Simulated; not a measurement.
# CHP (singlet): correlated methods under varied settings at scale of all distances = 0.886

What do other methods and options give for CHP (singlet) at this geometry, and how long do they take?

Method: the settings change from run to run; program: unnamed code, Gaussian basis.

9 further runs of the same task are left out: 8 that didn't finish, 1 set aside as unsound or not needed.

**1. The system**

The geometry derives from a PBE0/def2-TZVP stationary point (not a proven minimum). All distances are scaled together.

3 atoms, charge 0, spin multiplicity 1.

Atoms are counted from 1 here; the program's logs count them from 0.

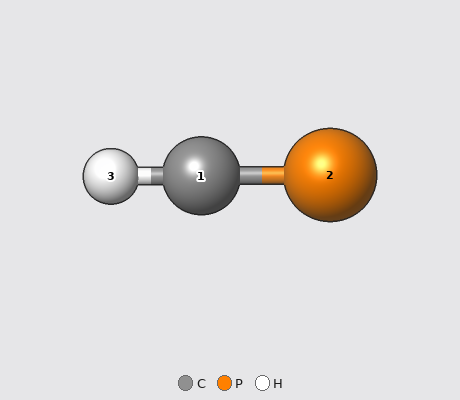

The structure; carbon grey, phosphorus orange, hydrogen white; atoms are numbered from 1 in the order of the file.

Geometry (Å):

```mol
CHP
  3D, bonds by distance, orders not assigned

  3  2  0  0  0  0  0  0  0  0999 V2000
    0.0000    0.0000    0.1350 C   0  0
    0.0000    0.0000   -1.2211 P   0  0
    0.0000    0.0000    1.0861 H   0  0
  1  2  8  0
  1  3  8  0
M  END
```

**2. HF/6-31G**

Input file in.yaml:

```yaml
crystal:
  periodic: [false, false, false]
  atoms:
    - {symbol: C, position_ang: [0.000000, 0.000000, 0.135026]}
    - {symbol: P, position_ang: [0.000000, 0.000000, -1.221085]}
    - {symbol: H, position_ang: [0.000000, 0.000000, 1.086059]}
basis:
  gaussian: {orbitals: 6-31G}
magnetization: {spin_polarized: false}
hamiltonian: {xc: hf}
scf: {lower_state_search: off}
output: {forces: true, orbitals: {seedname: orbitals}}
```

Started as:

```
$ dft run in.yaml --threads 1 --pin off --events-out ev --progress --plain --max-ram 2393MiB
```

Log:

```text
Functional definition: HF
  name "HF"
  cite "Fock, Z. Phys. 61, 126 (1930) doi:10.1007/BF01340294"
  parent pbe
  exchange = exact_x
  correlation = 0
these checks for a lower state are left out or cut short: stability, starts, cluster_reference, orbital_swaps, neighbouring_geometries, increment
299 factors; integrals over basis functions are off by at most 2.3e-4 eV
mean field evaluation 1: about -10311.7095 eV, gradient 1.8e1 eV
mean field evaluation 2: about -10311.7181 eV, gradient 1.8e1 eV
mean field evaluation 4: about -10312.6334 eV, gradient 1.9e0 eV
mean field evaluation 8: about -10312.6477 eV, gradient 7.7e-3 eV
mean field -10312.64769574 eV, -378.9828126547 hartree, gradient 1.7e-6 eV, S^2 0.000000; 0 other end points of the search recorded, 0 dependent functions left out
the calculation of the forces begins
reference -10312.64769574 eV, -378.9828126547 hartree; 11, 11 occupied and 13, 13 virtual orbitals, 299 factors
Total energy: -10312.64769574 eV, -378.9828126547 hartree
Atom 0 at     0.000000     0.000000     0.135026 Å, force    -0.000000    -0.000000    13.893562 eV/Å
Atom 1 at     0.000000     0.000000    -1.221085 Å, force    -0.000000     0.000000   -20.034634 eV/Å
Atom 2 at     0.000000     0.000000     1.086059 Å, force    -0.000000     0.000000     6.141072 eV/Å
Dipole moment:    -0.000000    -0.000000     0.152784 e Å
Checks for a lower state left out: stability, starts, cluster_reference, orbital_swaps, neighbouring_geometries, increment
```

Wall time 0.21 s (1 thread of Arm Neoverse V1, shared host).

**3. CCSDT/6-31++G****

Edit in.yaml of step 2 so:

```diff
@@ -7,6 +7,6 @@
 basis:
-  gaussian: {orbitals: 6-31G}
+  gaussian: {orbitals: "6-31++G**"}
 magnetization: {spin_polarized: false}
-hamiltonian: {xc: hf}
+hamiltonian: {xc: {name: PBE}}
+correlation: {method: ccsdt, electrons: outside_noble_gas}
 scf: {lower_state_search: off}
-output: {forces: true, orbitals: {seedname: orbitals}}
```

Same command.

Log, shortened:

```text
Functional definition: PBE
  name "PBE"
  cite "Perdew, Burke & Ernzerhof, Phys. Rev. Lett. 77, 3865 (1996) doi:10.1103/PhysRevLett.77.3865"
  parent pbe
[...]
736 factors; integrals over basis functions are off by at most 2.1e-7 eV
[...]
mean field -10332.08515384 eV, -379.6971260648 hartree, gradient 3.3e-6 eV, S^2 0.000000; 0 other end points of the search recorded, 0 dependent functions left out
6 core orbitals not correlated: weight in the atoms' cores, before any rotation towards them, 1.000 or more for the frozen orbitals, at most 0.000 for the correlated occupied ones
reference -10314.19467685 eV, -379.0396631620 hartree; 5, 5 occupied and 37, 37 virtual orbitals, 736 factors
second order -6.53554717 eV of doubles, -0.19458951 eV of singles
cycle   1  -6.67958151 eV  change    4.5e-2 eV  update   8.7e-2
[...]
cycle  13  -7.27090508 eV  change   -3.6e-7 eV  update   3.8e-7
Total energy: -10321.46558193 eV, -379.3068639953 hartree
Checks for a lower state left out: stability, starts, cluster_reference, orbital_swaps, neighbouring_geometries, increment
```

It took 3.1 s on 1 thread of Arm Neoverse V1, shared host.

From the report: correlation -7.2709 eV; T1 0.009; largest double amplitude 0.05. The orbitals are Kohn-Sham ones, so correlation energy and T1 don't compare with those on Hartree-Fock orbitals.

**4. CCSDT(Q)/B on RHF/def2-SVP**

Input file in.yaml:

```yaml
crystal:
  periodic: [false, false, false]
  atoms:
    - {symbol: C, position_ang: [0.000000, 0.000000, 0.135026]}
    - {symbol: P, position_ang: [0.000000, 0.000000, -1.221085]}
    - {symbol: H, position_ang: [0.000000, 0.000000, 1.086059]}
basis:
  gaussian: {orbitals: def2-SVP}
magnetization: {spin_polarized: false}
hamiltonian: {pseudopotentials: {relativity: scalar}}
correlation: {method: ccsdt_q_b, electrons: outside_noble_gas}
```

The command is unchanged.

Log, shortened:

```text
Functional definition: HF
  name "HF"
  cite "Fock, Z. Phys. 61, 126 (1930) doi:10.1007/BF01340294"
  parent pbe
[...]
592 factors; integrals over basis functions are off by at most 1.6e-7 eV
[...]
mean field -10331.41074537 eV, -379.6723420106 hartree, gradient 1.7e-6 eV, S^2 0.000000; 0 other end points of the search recorded, 0 dependent functions left out
6 core orbitals not correlated: weight in the atoms' cores, before any rotation towards them, 1.000 or more for the frozen orbitals, at most 0.000 for the correlated occupied ones
reference -10331.41074537 eV, -379.6723420106 hartree; 5, 5 occupied and 26, 26 virtual orbitals, 592 factors
second order -6.22366190 eV of doubles, -0.00000000 eV of singles
cycle   1  -6.47619926 eV  change   -2.5e-1 eV  update   8.4e-2
[...]
cycle  13  -7.04256197 eV  change   -4.8e-7 eV  update   2.8e-7
perturbative correction -0.02368942 eV, -0.0008705699 hartree
Total energy: -10338.47699675 eV, -379.9320219593 hartree
Relativity: scalar
```

Wall time 2.4 s (1 thread of Arm Neoverse V1, shared host).

From the report: correlation -7.0663 eV; T1 0.013; largest double amplitude 0.11.

**5. CCSDT(Q) on UHF/6-31G**

Input file in.yaml:

```yaml
crystal:
  periodic: [false, false, false]
  atoms:
    - {symbol: C, position_ang: [0.000000, 0.000000, 0.135026]}
    - {symbol: P, position_ang: [0.000000, 0.000000, -1.221085]}
    - {symbol: H, position_ang: [0.000000, 0.000000, 1.086059]}
basis:
  gaussian: {orbitals: 6-31G}
magnetization: {spin_polarized: true, initial_magnetization: 0}
correlation: {method: ccsdt_q, electrons: outside_noble_gas}
scf: {lower_state_search: off}
output: {forces: true}
```

The command is unchanged.

Log, shortened:

```text
Functional definition: HF
  name "HF"
  cite "Fock, Z. Phys. 61, 126 (1930) doi:10.1007/BF01340294"
  parent pbe
[...]
497 factors; integrals over basis functions are off by at most 4.0e-8 eV
[...]
mean field -10312.64779574 eV, -378.9828163297 hartree, gradient 1.3e-6 eV, S^2 0.000000; 0 other end points of the search recorded, 0 dependent functions left out
6 core orbitals not correlated: weight in the atoms' cores, before any rotation towards them, 1.000 or more for the frozen orbitals, at most 0.000 for the correlated occupied ones
reference -10312.64779574 eV, -378.9828163297 hartree; 5, 5 occupied and 13, 13 virtual orbitals, 497 factors
second order -4.01943660 eV of doubles, -0.00000000 eV of singles
cycle   1  -4.03717359 eV  change   -1.8e-2 eV  update   7.0e-2
[...]
cycle  12  -4.37440159 eV  change    2.1e-7 eV  update   2.4e-7
perturbative correction -0.02468988 eV, -0.0009073364 hartree
[...]
Total energy: -10317.04688721 eV, -379.1444799594 hartree
Atom 0 at     0.000000     0.000000     0.135026 Å, force    -0.000000    -0.000000    15.496664 eV/Å
Atom 1 at     0.000000     0.000000    -1.221085 Å, force     0.000000     0.000000   -22.422740 eV/Å
Atom 2 at     0.000000     0.000000     1.086059 Å, force     0.000000    -0.000000     6.926076 eV/Å
Dipole moment:     0.000000     0.000000     0.172486 e Å
Checks for a lower state left out: starts, cluster_reference, orbital_swaps, neighbouring_geometries, increment
```

Wall time 12 s (1 thread of Arm Neoverse V1, shared host).

From the report: ⟨S²⟩ of the determinant 0.000 (pure singlet: 0.00); correlation -4.3991 eV; T1 0.010; largest double amplitude 0.11.

**6. CCSD(T)/cc-pVTZ-DK**

Input file in.yaml:

```yaml
crystal:
  periodic: [false, false, false]
  atoms:
    - {symbol: C, position_ang: [0.000000, 0.000000, 0.135026]}
    - {symbol: P, position_ang: [0.000000, 0.000000, -1.221085]}
    - {symbol: H, position_ang: [0.000000, 0.000000, 1.086059]}
basis:
  gaussian: {orbitals: cc-pVTZ-DK}
magnetization: {spin_polarized: false}
hamiltonian: {xc: {name: PBE}}
correlation: {method: ccsd_t, electrons: valence}
accuracy: high
output: {forces: true}
```

Same command.

Log, shortened:

```text
Functional definition: PBE
  name "PBE"
  cite "Perdew, Burke & Ernzerhof, Phys. Rev. Lett. 77, 3865 (1996) doi:10.1103/PhysRevLett.77.3865"
  parent pbe
[...]
1084 factors; integrals over basis functions are off by at most 4.0e-9 eV
[...]
mean field -10356.15800121 eV, -380.5817868884 hartree, gradient 7.1e-8 eV, S^2 0.000000; 0 other end points of the search recorded, 0 dependent functions left out
6 core orbitals not correlated: weight in the atoms' cores, before any rotation towards them, 1.000 or more for the frozen orbitals, at most 0.000 for the correlated occupied ones
reference -10337.90250654 eV, -379.9109098332 hartree; 5, 5 occupied and 67, 67 virtual orbitals, 1084 factors
second order -8.03749863 eV of doubles, -0.24687590 eV of singles
cycle   1  -8.12200861 eV  change    1.5e-1 eV  update   7.5e-2
[...]
cycle  20  -8.43526552 eV  change  -1.7e-10 eV  update  7.5e-10
perturbative correction -0.46837514 eV, -0.0172124688 hartree
[...]
Total energy: -10346.80614719 eV, -380.2381125921 hartree
Relativity: scalar
Atom 0 at     0.000000     0.000000     0.135026 Å, force    -0.000000     0.000000    12.578247 eV/Å
Atom 1 at     0.000000     0.000000    -1.221085 Å, force     0.000000     0.000000   -18.965643 eV/Å
Atom 2 at     0.000000     0.000000     1.086059 Å, force     0.000000    -0.000000     6.387396 eV/Å
Dipole moment:    -0.000000    -0.000000     0.074878 e Å
```

Wall time 18 s (1 thread of Arm Neoverse V1, shared host); peak memory 0.39 GiB.

From the report: correlation -8.9036 eV; T1 0.010; largest double amplitude 0.08. The orbitals are Kohn-Sham ones, so correlation energy and T1 don't compare with those on Hartree-Fock orbitals.

**7. The runs in one table**

Where basis and cores are those of an earlier FCI/6-31G run (-10317.0476 eV), and the state is the same kind, the miss against it is given.

| level | correlated | functions | energy (eV) | from FCI (meV) | time |
| --- | --- | --- | --- | --- | --- |
| HF/6-31G |  | 24 | -10312.6477 | 4399.9 | 0.21 s |
| CCSDT/6-31++G** (on PBE orbitals) | outside noble gas | 48 | -10321.4656 |  | 3.1 s |
| CCSDT(Q)/B on RHF/def2-SVP (relativity set) | outside noble gas | 37 | -10338.4770 |  | 2.4 s |
| CCSDT(Q) on UHF/6-31G | outside noble gas | 24 | -10317.0469 | 0.7 | 12 s |
| CCSD(T)/cc-pVTZ-DK (on PBE orbitals) | valence | 78 | -10346.8061 |  | 18 s |

**8. Outcome**

```
quantity                                       value
    runs                                           5
quickest                            HF/6-31G, 0.21 s
 slowest  CCSD(T)/cc-pVTZ-DK (on PBE orbitals), 18 s
```

In words: Total energies in different bases, with other cores or another treatment of relativity can't be set against each other. CCSD(T)/cc-pVTZ-DK (on PBE orbitals) took 83 times as long as HF/6-31G; the jobs differ in more than the method. Hartree-Fock, CASSCF and CASCI lack dynamic correlation by design.
